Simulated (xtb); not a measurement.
**C2H2Cl2 (SMILES Cl/C=C/Cl) at GFN2-xTB**

Aim: the vertical ionisation energy of C2H2Cl2 at GFN2-xTB, from 2 runs. 

The calculation is run with xtb 6.7.1.

9 further runs of the same task are left out: 9 set aside as unsound or not needed.

**Experimental background.**

From NIST CCCBDB, for the gas: mean polarisability 55 bohr³.

The results are compared with them further down.

**1. The molecule**

C2H2Cl2 has 6 atoms, charge 0, and is taken as a singlet. SMILES: `Cl/C=C/Cl`. The shape is that of a GFN2-xTB optimisation.

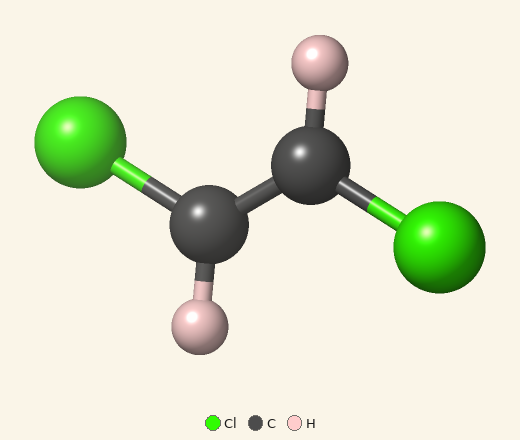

The structure, seen from a chosen angle (chlorine green, carbon dark grey, hydrogen pink).

**2. Energy and forces at GFN2-xTB**

Input file .CHRG:

```
0
```

Input file .UHF:

```
0
```

Input file struc.tmol:

```
$coord
      3.258511448476     -0.505312765725      2.319563228933  cl
      1.159252491152     -0.447071406564     -0.143354623814  c
     -1.159724922683      0.445937570889      0.141294822338  c
     -3.261742880149      0.508071765867     -2.317786886376  cl
      1.886419103908     -1.182515019746     -1.899363727861  h
     -1.882715240703      1.180870958017      1.899666084041  h
$end
```

Command:

```console
$ xtb struc.tmol --grad --gfn 2 > struc.out 2> xtb.err
```

Output:

```text
* xtb version 6.7.1
[...]
          :  # basis functions                  30          :
[...]
          :  # electrons                        24          :
[...]
          :  Hamiltonian                  GFN2-xTB          :
[...]
          :  net charge                          0          :
          :  unpaired electrons                  0          :
[...]
   *** convergence criteria satisfied after 12 iterations ***
[...]
         ::                     SUMMARY                     ::
         :::::::::::::::::::::::::::::::::::::::::::::::::::::
         :: total energy             -14.368185336332 Eh    ::
         :: gradient norm              0.000473515198 Eh/a0 ::
         :: HOMO-LUMO gap              4.229678652156 eV    ::
         ::.................................................::
         :: SCC energy               -14.468971974703 Eh    ::
         :: -> isotropic ES            0.005837288386 Eh    ::
         :: -> anisotropic ES         -0.000889596408 Eh    ::
         :: -> anisotropic XC          0.005045677646 Eh    ::
         :: -> dispersion             -0.003594773179 Eh    ::
         :: repulsion energy           0.100786638371 Eh    ::
         :: add. restraining           0.000000000000 Eh    ::
         :: total charge               0.000000000000 e     ::
         :::::::::::::::::::::::::::::::::::::::::::::::::::::
[...]
        12        2.0000           -0.4096319             -11.1467 (HOMO)
        13                         -0.2541940              -6.9170 (LUMO)
[...]
     #   Z          covCN         q      C6AA      α(0)
     1  17 cl       0.948    -0.129   103.168    15.539
     2   6 c        2.854     0.037    27.157     8.541
     3   6 c        2.854     0.038    27.154     8.541
     4  17 cl       0.947    -0.128   103.158    15.539
     5   1 h        0.926     0.091     1.868     2.137
     6   1 h        0.926     0.091     1.868     2.137
[...]
     #   Z sym  total        # sym  WBO       # sym  WBO       # sym  WBO
 ---------------------------------------------------------------------------
     1  17 cl   1.156 --     2 c    1.011
     2   6 c    3.920 --     3 c    1.854     1 cl   1.011     5 h    0.960
     3   6 c    3.920 --     2 c    1.854     4 cl   1.011     6 h    0.960
     4  17 cl   1.157 --     3 c    1.011
     5   1 h    0.992 --     2 c    0.960
     6   1 h    0.992 --     3 c    0.960
 ---------------------------------------------------------------------------
[...]
molecular dipole:
                 x           y           z       tot (Debye)
 q only:       -0.000      -0.000      -0.001
   full:       -0.000      -0.000      -0.001       0.003
molecular quadrupole (traceless):
[...]
          | TOTAL ENERGY              -14.368185336332 Eh   |
          | GRADIENT NORM               0.000473515198 Eh/α |
          | HOMO-LUMO GAP               4.229678652156 eV   |
           -------------------------------------------------
[...]
```

Standard error:

```text
normal termination of xtb
```

Wall time 0.034 s (1 thread of Intel Xeon 6975P-C (Granite Rapids), shared host).

**3. The doublet cation, same level**

Input file input.xyz:

```xyz
6
trans-1,2-dichloroethylene
Cl     1.72433    -0.26740     1.22746
C      0.61345    -0.23658    -0.07586
C     -0.61370     0.23598     0.07477
Cl    -1.72604     0.26886    -1.22652
H      0.99825    -0.62576    -1.00510
H     -0.99629     0.62489     1.00526
```

Command:

```console
$ xtb input.xyz --json --chrg 1 --uhf 1 --grad -P 1 | tee input.out
```

Output:

```text
* xtb version 6.7.1
[...]
          :  # basis functions                  30          :
[...]
          :  # electrons                        23          :
[...]
          :  Hamiltonian                  GFN2-xTB          :
[...]
          :  net charge                          1          :
          :  unpaired electrons                  1          :
[...]
   *** convergence criteria satisfied after 13 iterations ***
[...]
         ::                     SUMMARY                     ::
         :::::::::::::::::::::::::::::::::::::::::::::::::::::
         :: total energy             -13.846652959055 Eh    ::
         :: gradient norm              0.078511634135 Eh/a0 ::
         :: HOMO-LUMO gap              4.143355791519 eV    ::
         ::.................................................::
         :: SCC energy               -13.947439597429 Eh    ::
         :: -> isotropic ES            0.117832055708 Eh    ::
         :: -> anisotropic ES         -0.016954636228 Eh    ::
         :: -> anisotropic XC          0.000365981666 Eh    ::
         :: -> dispersion             -0.003159370537 Eh    ::
         :: repulsion energy           0.100786638374 Eh    ::
         :: add. restraining           0.000000000000 Eh    ::
         :: total charge               1.000000000000 e     ::
         :::::::::::::::::::::::::::::::::::::::::::::::::::::
[...]
        12        1.0000           -0.6370320             -17.3345 (HOMO)
        13                         -0.4847664             -13.1912 (LUMO)
[...]
     #   Z          covCN         q      C6AA      α(0)
     1  17 Cl       0.948     0.237    92.357    14.703
     2   6 C        2.854     0.073    26.365     8.416
     3   6 C        2.854     0.073    26.363     8.416
     4  17 Cl       0.947     0.238    92.351    14.702
     5   1 H        0.926     0.190     1.153     1.679
     6   1 H        0.926     0.190     1.153     1.679
[...]
     #   Z sym  total        # sym  WBO       # sym  WBO       # sym  WBO
 ---------------------------------------------------------------------------
     1  17 Cl   1.565 --     2 C    1.268     4 Cl   0.214
     2   6 C    3.881 --     3 C    1.610     1 Cl   1.268     5 H    0.930
     3   6 C    3.881 --     2 C    1.610     4 Cl   1.269     6 H    0.930
     4  17 Cl   1.566 --     3 C    1.269     1 Cl   0.214
     5   1 H    0.964 --     2 C    0.930
     6   1 H    0.964 --     3 C    0.930
 ---------------------------------------------------------------------------
[...]
molecular dipole:
                 x           y           z       tot (Debye)
 q only:       -0.001       0.000      -0.000
   full:       -0.001       0.001       0.000       0.003
molecular quadrupole (traceless):
[...]
          | TOTAL ENERGY              -13.846652959055 Eh   |
          | GRADIENT NORM               0.078511634135 Eh/α |
          | HOMO-LUMO GAP               4.143355791519 eV   |
           -------------------------------------------------
[...]
```

Standard error:

```text
normal termination of xtb
```

Run time: 0.034 s. Hardware: 1 thread of Intel Xeon 6975P-C (Granite Rapids), shared host.

**4. Summary of results**

At GFN2-xTB:

| quantity | value |
| --- | --- |
| singlet C2H2Cl2: total energy | -14.36819 Eh |
| singlet C2H2Cl2: dipole moment | 0.00 D |
| singlet C2H2Cl2: HOMO energy | -11.15 eV |
| singlet C2H2Cl2: LUMO energy | -6.92 eV |
| singlet C2H2Cl2: HOMO–LUMO gap | 4.23 eV |
| singlet C2H2Cl2: dispersion energy | -9.44 kJ/mol |
| singlet C2H2Cl2: largest force on an atom | 0.018 eV/Å |
| singlet C2H2Cl2: mean polarisability (D4 model) | 52.4 bohr³ |
| doublet cation: total energy | -13.84665 Eh |
| doublet cation: HOMO energy (partly filled) | -17.33 eV |
| doublet cation: LUMO energy | -13.19 eV |
| doublet cation: dispersion energy | -8.29 kJ/mol |
| doublet cation: largest force on an atom | 2.708 eV/Å |
| doublet cation: mean polarisability (D4 model) | 49.6 bohr³ |
| vertical ionisation energy (to the doublet cation) | 14.192 eV |

Removing an electron at fixed nuclei costs 14.19 eV (327 kcal/mol). No empirical shift is applied, and without it xTB methods put this difference several eV too high. Mulliken charges (singlet C2H2Cl2) run from -0.13 on Cl1 to +0.09 on H5. The measured mean polarisability is 55.0 bohr³ (NIST CCCBDB); the computed value is 2.6 bohr³ (5 %) too low.
